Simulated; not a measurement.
# CeSi2Pd2: which magnetic order is lowest, part 2 of 3

Aim: find out whether CeSi2Pd2 carries moments, and which collinear order costs least.

Plane-wave spin-polarised DFT; first run at PBE with U = 6 eV on Ce f; each input names its own settings.

So far, largest site moment (μB): step 2 (run 1 (ferro +)) 0.988.

In doubt: a part-filled 4f shell, where there is one, can sit in one of many states, so energies may not be the lowest and differences between runs may mislead.

## Step 3: Run 2 (antiferro q=(0,1/2,0) +−)

Level of this step: PBE with U = 6 eV on Ce f; plane-wave spin-polarised DFT, collinear, default PAW files, self-consistent single point.

Wavevectors q are in fractions of the reciprocal vectors of the first cell as typed.

Opposed moments come next; the k mesh has the same density, so that energies compare.

The shells start from the occupation matrices of the lowest run so far, in the hope that the orders share one orbital state.

The cell is doubled to 10 atoms to hold this order.

input.yaml reads:

```yaml
crystal:
  lattice:
    - [-2.1178150268, 2.1178150268, 4.9530901522]
    - [4.2356300536, -4.2356300536, 9.9061803044]
    - [2.1178150268, 2.1178150268, -4.9530901522]
  atoms:
    - { symbol: Ce, position: [0.0, 0.0, 0.0], spin: 1.0 }
    - { symbol: Ce, position: [0.0, 0.5, 0.0], spin: -1.0 }
    - { symbol: Si, position: [0.61909793, 0.309548965, 0.0] }
    - { symbol: Si, position: [0.61909793, 0.809548965, 0.0] }
    - { symbol: Si, position: [0.38090207, 0.190451035, 0.0] }
    - { symbol: Si, position: [0.38090207, 0.690451035, 0.0] }
    - { symbol: Pd, position: [0.25, 0.375, 0.5] }
    - { symbol: Pd, position: [0.25, 0.875, 0.5] }
    - { symbol: Pd, position: [0.75, 0.125, 0.5] }
    - { symbol: Pd, position: [0.75, 0.625, 0.5] }
magnetization:
  spin_polarized: true
kpoints:
  mp_grid: { grid: [12, 6, 12] }
hamiltonian:
  xc: pbe
  hubbard:
    occupation_matrices:
      a0_more:
        matrix:
          - [0.0049, 0.0, 0.0, -0.0002, 0.0, 0.0, 0.0]
          - [0.0, 0.0061, 0.0, 0.0, 0.0, 0.0011, 0.0]
          - [0.0, 0.0, 0.6216, 0.0, 0.0, 0.0, -0.4768]
          - [-0.0002, 0.0, 0.0, 0.0072, 0.0, 0.0, 0.0]
          - [0.0, 0.0, 0.0, 0.0, 0.0047, 0.0, 0.0]
          - [0.0, 0.0011, 0.0, 0.0, 0.0, 0.0044, 0.0]
          - [0.0, 0.0, -0.4768, 0.0, 0.0, 0.0, 0.3724]
      a0_less:
        matrix:
          - [0.0046, 0.0, 0.0, 0.0001, 0.0, 0.0, 0.0]
          - [0.0, 0.0054, 0.0, 0.0, 0.0, 0.0009, 0.0]
          - [0.0, 0.0, 0.0049, 0.0, 0.0, 0.0, -0.0003]
          - [0.0001, 0.0, 0.0, 0.0062, 0.0, 0.0, 0.0]
          - [0.0, 0.0, 0.0, 0.0, 0.0045, 0.0, 0.0]
          - [0.0, 0.0009, 0.0, 0.0, 0.0, 0.0041, 0.0]
          - [0.0, 0.0, -0.0003, 0.0, 0.0, 0.0, 0.0039]
    sites:
      - { site: 0, l: f, u_eff: 6.0, starting_ns: [{ spin: up, occupation_matrix: a0_more }, { spin: down, occupation_matrix: a0_less }] }
      - { site: 1, l: f, u_eff: 6.0, starting_ns: [{ spin: up, occupation_matrix: a0_less }, { spin: down, occupation_matrix: a0_more }] }
scf:
  occupations: { method: fermi_dirac, width: 0.15 }
  lower_state_search: "off"
checkpoint:
  write: ground.run
  compress: false
  write_wavefunctions: false
  write_every: 100000
output:
  write_density: true
  write_potential: true
  elf: true
  volumetric_format: npy
```

Command:

```
> dft run input.yaml --threads 4 --pin off --max-ram 8192MiB --backend cpu --events-out ev --progress --plain --runs-dir out
```

Numbers of over 12 decimals in the logs are rounded to 6 here.

The log of the run:

```text
[...]
band count auto-derived: 75, from the close of a first SCF at 69 (N_el = 112.0; filled up to band 56; 69 by the electrons, moments and atoms)
[...]
Crystal: 10 atoms, lattice volume = 177.722 Å³
Basis set: ecut = 420 eV, 3461 PW (Γ)
Bands: 69, of which v1, the nominal top of the filled ones, is band 56 counted from 1 (55 counted from 0)
Symmetry: 4 space group operations
[...]
k-points: 242 of 864
[...]
Starting moments: Σ|m| = 2 μB on 2 of 10 sites
Starting magnetic order: antiferromagnet; a translation exchanges its spin sublattices: spin-degenerate at every k-point
[...]
SCF iter   1: F=—  HF=-43622.904030 eV  |F-HF|=—  |Δ(HF+E_count)|=         —  Δρ=1.43e-1 (↑1.43e-1 ↓1.43e-1)  dr2=2.32e2  dr2_m=1.11e0  M=0.000 μB ∫|m|=2.180 μB  β_m=1.00  ethr=3.10e-3  ⟨swp⟩=8.7  Hψ=77541  notcnv=0
[...]
SCF iter   6: F=—  HF=-43593.596923 eV  |F-HF|=—  |Δ(HF+E_count)|=   1.55e-2  Δρ=1.44e-3 (↑1.44e-3 ↓1.44e-3)  dr2=2.85e-2  dr2_m=4.98e-5  M=0.000 μB ∫|m|=2.184 μB  β_m=0.30  ethr=5.06e-5  ⟨swp⟩=6.3  Hψ=37174  notcnv=0  defer=48
[...]
spin-set hold released at iteration 6 (site moments contracting): the magnetisation degrees of freedom join the quasi-Newton model from the next iteration; the mixer history was flushed
SCF iter   7: F=—  HF=-43593.604272 eV  |F-HF|=—  |Δ(HF+E_count)|=   7.35e-3  Δρ=6.63e-4 (↑6.63e-4 ↓6.63e-4)  dr2=8.09e-3  dr2_m=1.10e-5  M=0.000 μB ∫|m|=2.185 μB  β_m=0.56  ethr=2.54e-5  ⟨swp⟩=2.2  Hψ=30158  notcnv=0  defer=8
[...]
SCF iter  14: F=-43593.614160 eV  HF=-43593.614160 eV  |F-HF|=6.93e-9  |Δ(HF+E_count)|=   8.82e-7  Δρ=1.80e-6 (↑1.80e-6 ↓1.80e-6)  dr2=2.35e-8  dr2_m=2.05e-10  M=0.000 μB ∫|m|=2.183 μB  ethr=8.93e-11  ⟨swp⟩=7.0  Hψ=64276  notcnv=0
SCF 1, on 69 bands, converged in 14 iterations: F = -43593.614160 eV; the run's SCF on all bands comes behind
[...]
The result of the SCF on 69 bands, without forces or a stress, told ahead of the SCF on all bands, whose result is the run's:
SCF converged after 14 iterations
Magnetization: 0.0000 μB (56.0000 up, 56.0000 down)
Absolute magnetization: 2.1502 μB (∫|ρ↑−ρ↓|, with the PAW one-centre terms)
[...]
Per-site moments (μB) at R_I (Å): [(0.991423, 1.327854), (-0.991423, 1.327854), (-4.5637849715413615e-5, 0.973340), (4.563784971539091e-5, 0.973340), (4.563784971535082e-5, 0.973340), (-4.5637849715313475e-5, 0.973340), (0.00324284, 1.024353), (-0.00324284, 1.024353), (-0.00324284, 1.024353), (0.00324284, 1.024353)]
Free energy (F): -43593.614160 eV
[...]
Internal energy: -43593.243663 eV  (E = F + TS)
E sigma→0 (E₀):  -43593.428911 eV
Entropy (-TS):   -0.370497 eV (-37.050 meV/atom)
Fermi energy:    14.858140 eV
[...]
--- Specified on-site occupations, and those of the state reported ---
  electrons in the specified blocks: 2.1098 specified, 2.1092 found
  site 0 (l=f) ↑: largest change of an orbital's occupation 0.0005; electrons 1.0213 specified, 1.0211 found; spectral distance 0.0001
  site 1 (l=f) ↓: largest change of an orbital's occupation 0.0005; electrons 1.0213 specified, 1.0211 found; spectral distance 0.0001
[...]
--- Band table (eV; the first three rows and the last of 484) ---
  k-point 0 ↑: bands = [... 52 lower, 13.5608, 13.5781, 14.2363, 14.2472, 16.1947, 16.4286, 16.4625, 16.4657, ... 9 higher]
  k-point 1 ↑: bands = [... 52 lower, 13.7707, 13.9995, 14.1747, 14.3012, 15.5779, 15.8561, 16.3813, 16.6061, ... 9 higher]
  k-point 2 ↑: bands = [... 52 lower, 14.0551, 14.1721, 14.2134, 14.3469, 14.8304, 15.1749, 15.7689, 17.2917, ... 9 higher]
  k-point 241 ↓: bands = [... 52 lower, 14.4271, 14.7972, 14.7986, 15.8807, 15.8807, 16.6916, 16.8194, 17.2018, ... 9 higher]
Bands: 75, of which v1, the nominal top of the filled ones, is band 56 counted from 1 (55 counted from 0)
[...]
Starting moments: Σ|m| = 2 μB on 2 of 10 sites; this step starts from the density that it was given
iter 1 solved again at ethr=1.32e-7 eV; its pass at ethr=3.10e-3 eV (dr2=1.48e-4 eV) is discarded
SCF iter   1: F=—  HF=-43593.614160 eV  |F-HF|=—  |Δ(HF+E_count)|=         —  Δρ=1.78e-6 (↑1.78e-6 ↓1.78e-6)  dr2=2.31e-8  dr2_m=1.91e-10  M=0.000 μB ∫|m|=2.183 μB  β_m=0.30  ethr=1.32e-7  ⟨swp⟩=4.5  Hψ=126830  notcnv=0
eigensolver tolerance schedule: the retry pair's looser diagonalisation over-reported the residual by 6420.81 of it (diagonalisation noise at 0.38 of the residual, at the tolerance the schedule requests for it); recorded, not acted on — ethr = c·dr2/N_el stays at c = 1.0e-1
[...]
SCF iter   2: F=-43593.614160 eV  HF=-43593.614160 eV  |F-HF|=1.82e-9  |Δ(HF+E_count)|=   3.95e-7  Δρ=1.24e-6 (↑1.24e-6 ↓1.24e-6)  dr2=9.44e-9  dr2_m=1.31e-10  M=0.000 μB ∫|m|=2.183 μB  ethr=2.06e-11  ⟨swp⟩=10.5  Hψ=86118  notcnv=0
SCF 2 converged in 2 iterations: F = -43593.614160 eV  dr2 = 9.44e-9
SCF converged after 16 iterations (14 of them on 69 bands)
Magnetization: 0.0000 μB (56.0000 up, 56.0000 down)
Absolute magnetization: 2.1502 μB (∫|ρ↑−ρ↓|, with the PAW one-centre terms)
[...]
Per-site moments (μB) at R_I (Å): [(0.991423, 1.327854), (-0.991423, 1.327854), (-4.5637414611599865e-5, 0.973340), (4.5637414611650415e-5, 0.973340), (4.5637414611560786e-5, 0.973340), (-4.56374146115182e-5, 0.973340), (0.0032427, 1.024353), (-0.0032427, 1.024353), (-0.0032427, 1.024353), (0.0032427, 1.024353)]
Free energy (F): -43593.614160 eV
[...]
Internal energy: -43593.243664 eV  (E = F + TS)
E sigma→0 (E₀):  -43593.428912 eV
Entropy (-TS):   -0.370496 eV (-37.050 meV/atom)
Fermi energy:    14.858133 eV
[...]
--- Specified on-site occupations, and those of the state reported ---
  electrons in the specified blocks: 2.1098 specified, 2.1092 found
[...]
--- Band table (eV; the first three rows and the last of 484) ---
  k-point 0 ↑: bands = [... 52 lower, 13.5608, 13.5781, 14.2363, 14.2472, 16.1947, 16.4286, 16.4625, 16.4657, ... 15 higher]
  k-point 1 ↑: bands = [... 52 lower, 13.7707, 13.9995, 14.1747, 14.3012, 15.5779, 15.8561, 16.3813, 16.6061, ... 15 higher]
  k-point 2 ↑: bands = [... 52 lower, 14.0551, 14.1721, 14.2134, 14.3468, 14.8304, 15.1749, 15.7689, 17.2917, ... 15 higher]
  k-point 241 ↓: bands = [... 52 lower, 14.4271, 14.7972, 14.7986, 15.8807, 15.8807, 16.6916, 16.8194, 17.2018, ... 15 higher]
Occupation matrices written to <dir>
```

Wall time 2.2 min (4 threads of Arm Neoverse V2, shared host); peak memory 4.4 GiB; 8.6 min of CPU time.

Site moment by atom:

```
atom  site moment (μB)
 Ce1             0.991
 Ce2            -0.991
 Si3             0.000
 Si4             0.000
 Si5             0.000
 Si6             0.000
 Pd7             0.003
 Pd8            -0.003
 Pd9            -0.003
Pd10             0.003
```

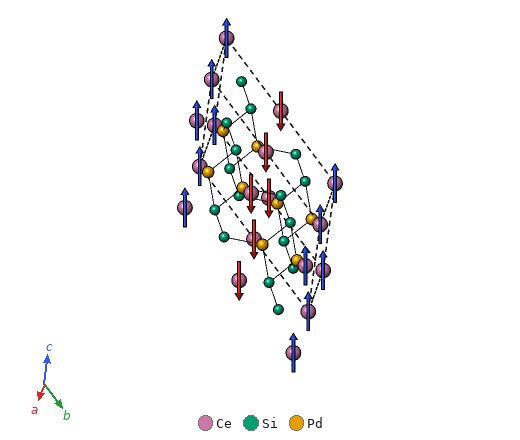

Site moment as arrows, the longest 0.991 μB. Up and down stand for the sign. Arrows give size and sign along the axis of quantisation, drawn up and down the page. The two directions have two colours. 2×1×1 cells are drawn. Some periodic images of atoms are drawn too.

The run ends antiferromagnetic, with moments up to 0.991 μB.

## Step 4: Run 3 (antiferro q=(1/2,1/2,1/2) +−)

A self-consistent run from these starting moments shows which magnetic state they lead to.

The shells start from the occupation matrices of the lowest run so far, in the hope that the orders share one orbital state.

The cell is doubled to 10 atoms to hold this order.

This run holds the same structure in another cell (a 5.788 → 11.576 Å, b 11.576 → 9.906 Å, c 5.788 → 4.236 Å, α 137.1 → 90.0°, β 137.1 → 68.5°, γ 62.3 → 31.2°).

input.yaml reads:

```yaml
crystal:
  lattice:
    - [-4.2356300536, 4.2356300536, 9.9061803044]
    - [0.0, 0.0, 9.9061803044]
    - [0.0, 4.2356300536, 0.0]
  atoms:
    - { symbol: Ce, position: [0.0, 0.0, 0.0], spin: 1.0 }
    - { symbol: Ce, position: [0.5, 0.0, 0.0], spin: -1.0 }
    - { symbol: Si, position: [0.0, 0.61909793, 0.0] }
    - { symbol: Si, position: [0.5, 0.61909793, 0.0] }
    - { symbol: Si, position: [0.0, 0.38090207, 0.0] }
    - { symbol: Si, position: [0.5, 0.38090207, 0.0] }
    - { symbol: Pd, position: [0.5, 0.75, 0.5] }
    - { symbol: Pd, position: [0.0, 0.75, 0.5] }
    - { symbol: Pd, position: [0.0, 0.25, 0.5] }
    - { symbol: Pd, position: [0.5, 0.25, 0.5] }
magnetization:
  spin_polarized: true
kpoints:
  mp_grid: { grid: [6, 12, 12] }
hamiltonian:
  xc: pbe
  hubbard:
    occupation_matrices:
      a0_more:
        matrix:
          - [0.0049, 0.0, 0.0, -0.0002, 0.0, 0.0, 0.0]
          - [0.0, 0.0061, 0.0, 0.0, 0.0, 0.0011, 0.0]
          - [0.0, 0.0, 0.6212, 0.0, 0.0002, 0.0, -0.4769]
          - [-0.0002, 0.0, 0.0, 0.0071, 0.0, 0.0, 0.0]
          - [0.0, 0.0, 0.0002, 0.0, 0.0047, 0.0, -0.0002]
          - [0.0, 0.0011, 0.0, 0.0, 0.0, 0.0043, 0.0]
          - [0.0, 0.0, -0.4769, 0.0, -0.0002, 0.0, 0.3727]
      a0_less:
        matrix:
          - [0.0046, 0.0, 0.0, 0.0001, 0.0, 0.0, 0.0]
          - [0.0, 0.0054, 0.0, 0.0, 0.0, 0.0009, 0.0]
          - [0.0, 0.0, 0.0049, 0.0, 0.0, 0.0, -0.0003]
          - [0.0001, 0.0, 0.0, 0.0062, 0.0, 0.0, 0.0]
          - [0.0, 0.0, 0.0, 0.0, 0.0045, 0.0, 0.0]
          - [0.0, 0.0009, 0.0, 0.0, 0.0, 0.0041, 0.0]
          - [0.0, 0.0, -0.0003, 0.0, 0.0, 0.0, 0.0038]
    sites:
      - { site: 0, l: f, u_eff: 6.0, starting_ns: [{ spin: up, occupation_matrix: a0_more }, { spin: down, occupation_matrix: a0_less }] }
      - { site: 1, l: f, u_eff: 6.0, starting_ns: [{ spin: up, occupation_matrix: a0_less }, { spin: down, occupation_matrix: a0_more }] }
scf:
  occupations: { method: fermi_dirac, width: 0.15 }
  lower_state_search: "off"
checkpoint:
  write: ground.run
  compress: false
  write_wavefunctions: false
  write_every: 100000
```

The log of the run:

```text
[...]
k-point 1 ↑: bands = [... 52 lower, 13.9997, 14.1667, 14.1807, 15.4791, 15.5866, 15.8434, 16.5990, 17.1322, ... 15 higher]
  k-point 2 ↑: bands = [... 52 lower, 14.1722, 14.2136, 14.2171, 14.8289, 15.6578, 16.5426, 16.6259, 16.6752, ... 15 higher]
  k-point 259 ↓: bands = [... 52 lower, 13.5531, 13.5629, 13.5688, 14.2502, 14.2511, 14.2562, 14.2621, 17.4402, ... 15 higher]
Occupation matrices written to <dir>
[key lines of the parts left out:]
SCF converged after 16 iterations (14 of them on 69 bands)
Magnetization: 0.0000 μB (56.0000 up, 56.0000 down)
Free energy (F): -43593.614357 eV
Fermi energy:    14.858665 eV
```

Wall time 2.4 min (4 threads); peak memory 4.7 GiB.

Site moment by atom:

```
atom  site moment (μB)
 Ce1             0.990
 Ce2            -0.990
 Si3             0.003
 Si4            -0.003
 Si5             0.003
 Si6            -0.003
 Pd7             0.006
 Pd8            -0.006
 Pd9            -0.006
Pd10             0.006
```

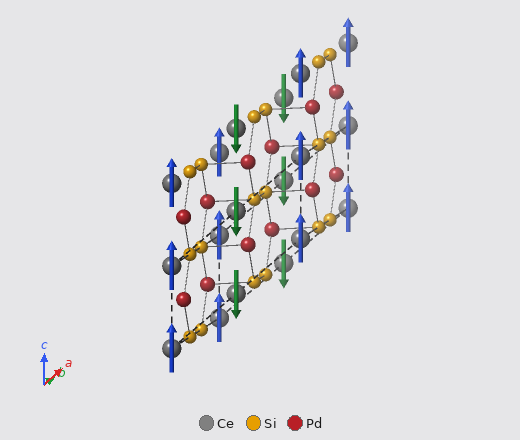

Site moment as arrows, the longest 0.990 μB. Up and down stand for the sign. Arrows give size and sign along the axis of quantisation, drawn up and down the page. The two directions have two colours. 1×1×2 cells are drawn. Some periodic images of atoms are drawn too.

The run ends antiferromagnetic, with moments up to 0.990 μB, 0.0563 meV an atom below the first run in free energy.

## Step 5: Run 4 (antiferro q=(0,0,1/2) +−)

A self-consistent run from these starting moments shows which magnetic state they lead to.

To compare like with like, the orbital state of the lowest run so far is carried over.

This order needs a doubled cell of 10 atoms.

This run holds the same structure in another cell (a 11.576 → 5.788 Å, b 9.906 → 5.788 Å, c 4.236 → 11.576 Å, α 90.0 → 137.1°, β 68.5 → 137.1°, γ 31.2 → 62.3°).

input.yaml reads:

```yaml
crystal:
  lattice:
    - [-2.1178150268, 2.1178150268, 4.9530901522]
    - [2.1178150268, -2.1178150268, 4.9530901522]
    - [4.2356300536, 4.2356300536, -9.9061803044]
  atoms:
    - { symbol: Ce, position: [0.0, 0.0, 0.0], spin: 1.0 }
    - { symbol: Ce, position: [0.0, 0.0, 0.5], spin: -1.0 }
    - { symbol: Si, position: [0.61909793, 0.61909793, 0.0] }
    - { symbol: Si, position: [0.61909793, 0.61909793, 0.5] }
    - { symbol: Si, position: [0.38090207, 0.38090207, 0.0] }
    - { symbol: Si, position: [0.38090207, 0.38090207, 0.5] }
    - { symbol: Pd, position: [0.25, 0.75, 0.25] }
    - { symbol: Pd, position: [0.25, 0.75, 0.75] }
    - { symbol: Pd, position: [0.75, 0.25, 0.25] }
    - { symbol: Pd, position: [0.75, 0.25, 0.75] }
magnetization:
  spin_polarized: true
kpoints:
  mp_grid: { grid: [12, 12, 6] }
hamiltonian:
  xc: pbe
  hubbard:
    occupation_matrices:
      a0_more:
        matrix:
          - [0.0049, 0.0, 0.0, -0.0002, 0.0, 0.0, 0.0]
          - [0.0, 0.0062, 0.0, 0.0, 0.0, 0.0011, 0.0]
          - [0.0, 0.0, 0.6215, 0.0, 0.0002, 0.0, -0.4767]
          - [-0.0002, 0.0, 0.0, 0.0071, 0.0, 0.0, 0.0]
          - [0.0, 0.0, 0.0002, 0.0, 0.0047, 0.0, -0.0002]
          - [0.0, 0.0011, 0.0, 0.0, 0.0, 0.0044, 0.0]
          - [0.0, 0.0, -0.4767, 0.0, -0.0002, 0.0, 0.3723]
      a0_less:
        matrix:
          - [0.0046, 0.0, 0.0, 0.0, 0.0, 0.0, 0.0]
          - [0.0, 0.0054, 0.0, 0.0, 0.0, 0.0009, 0.0]
          - [0.0, 0.0, 0.0049, 0.0, 0.0, 0.0, -0.0003]
          - [0.0, 0.0, 0.0, 0.0063, 0.0, 0.0, 0.0]
          - [0.0, 0.0, 0.0, 0.0, 0.0045, 0.0, 0.0]
          - [0.0, 0.0009, 0.0, 0.0, 0.0, 0.0041, 0.0]
          - [0.0, 0.0, -0.0003, 0.0, 0.0, 0.0, 0.0038]
    sites:
      - { site: 0, l: f, u_eff: 6.0, starting_ns: [{ spin: up, occupation_matrix: a0_more }, { spin: down, occupation_matrix: a0_less }] }
      - { site: 1, l: f, u_eff: 6.0, starting_ns: [{ spin: up, occupation_matrix: a0_less }, { spin: down, occupation_matrix: a0_more }] }
scf:
  occupations: { method: fermi_dirac, width: 0.15 }
  lower_state_search: "off"
checkpoint:
  write: ground.run
  compress: false
  write_wavefunctions: false
  write_every: 100000
```

The log of the run:

```text
[...]
Crystal: 10 atoms, lattice volume = 177.722 Å³
Basis set: ecut = 420 eV, 3451 PW (Γ)
Bands: 69, of which v1, the nominal top of the filled ones, is band 56 counted from 1 (55 counted from 0)
Symmetry: 2 space group operations
k-points: 436 of 864
[...]
Starting moments: Σ|m| = 2 μB on 2 of 10 sites
[...]
k-point 1 ↑: bands = [... 52 lower, 13.7296, 13.7733, 14.0002, 14.1745, 14.2928, 14.4118, 15.5780, 16.6016, ... 15 higher]
  k-point 2 ↑: bands = [... 52 lower, 13.9128, 14.0548, 14.1733, 14.2136, 14.2971, 14.5973, 14.8337, 17.2916, ... 15 higher]
  k-point 435 ↓: bands = [... 52 lower, 14.2264, 14.8166, 14.9120, 15.5398, 15.5755, 16.2063, 16.2317, 17.1636, ... 15 higher]
Occupation matrices written to <dir>
[key lines of the parts left out:]
SCF converged after 16 iterations (14 of them on 69 bands)
Magnetization: 0.0000 μB (56.0000 up, 56.0000 down)
Free energy (F): -43593.613416 eV
Fermi energy:    14.858536 eV
```

The job ended after 3.7 min (4 threads; peak memory 6.7 GiB).

The run ends antiferromagnetic, with moments up to 0.989 μB.

(Continued in part 3 of 3.)

[Logs and program files are shortened in this print: banners, set-up blocks, solver, clock and traceback lines can be left out without a mark of their own.]

[Logs are printed without paths, hosts, clocks, repeated set-up lines and the standing remarks that a program may print on its own settings, such as how far it seeks lower states.]

[Hosts, paths, dates, database ids (printed as entryN), source tags and the programs' standing remarks are cut or masked in the printed files.]

[Where a cell is said to come from a database of computed structures, the database is the Materials Project.]
